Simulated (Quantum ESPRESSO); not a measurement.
# The band structure of ZrS₂

ZrS₂, trigonal, space group P3̄m1 (No. 164); a = 3.691 Å and c = 6.041 Å. The bands below were taken from a PBE calculation by Quantum ESPRESSO (a plane-wave cutoff of 789 eV). Dots are the computed points. Zero is the top of the valence band.

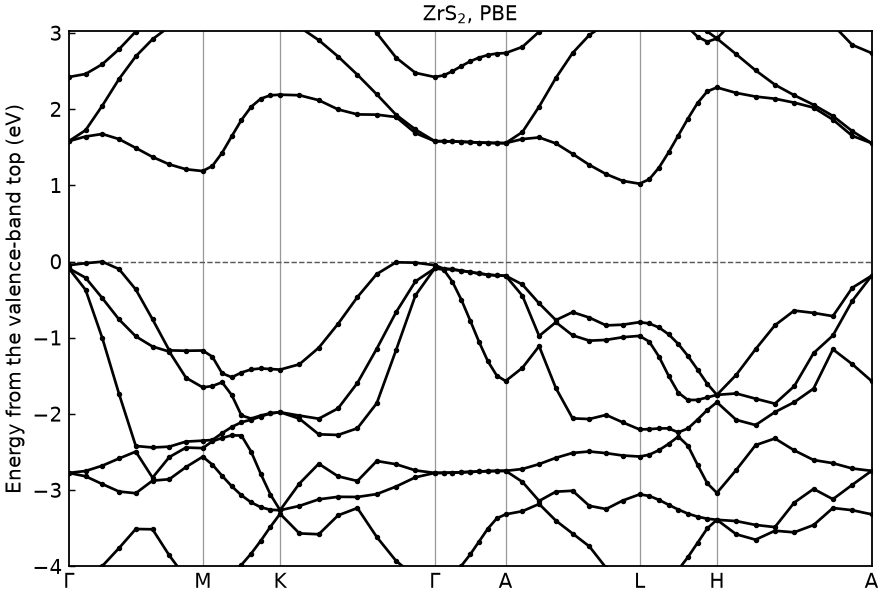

Along this path the valence-band top lies between Γ and M (about 25 % of the way from Γ) and the conduction-band bottom at L. That makes an indirect gap of 1.02 eV. Vertical transitions start at 1.63 eV, at Γ. Another maximum, between Γ and K (about 25 % of the way from Γ), lies only 8 meV lower. PBE as a rule gives too small a gap, so the measured one is probably larger.

| point | highest filled (eV) | lowest empty (eV) | difference (eV) |
| --- | --- | --- | --- |
| Γ | −0.05 | 1.58 | 1.63 |
| M | −1.17 | 1.19 | 2.36 |
| K | −1.42 | 2.19 | 3.61 |
| A | −0.18 | 1.56 | 1.74 |
| L | −0.79 | 1.02 | 1.82 |
| H | −1.75 | 2.29 | 4.04 |

Measured cost of this study's runs, whether or not they are used above (Quantum ESPRESSO's pw.x, PBE, ZrS2, 3 atoms, cutoff 58 Ry), all on 4 MPI ranks of Arm Neoverse V1, shared host:

| run | k-mesh | wall time |
| --- | --- | --- |
| SCF | 6×6×4 | 9 s |
| bands at fixed density | – | 8.3 s |

Each time is that of one step. Some steps read the files of earlier runs, which need not all be listed here.

[This study's Quantum ESPRESSO runs used version 7.5.]
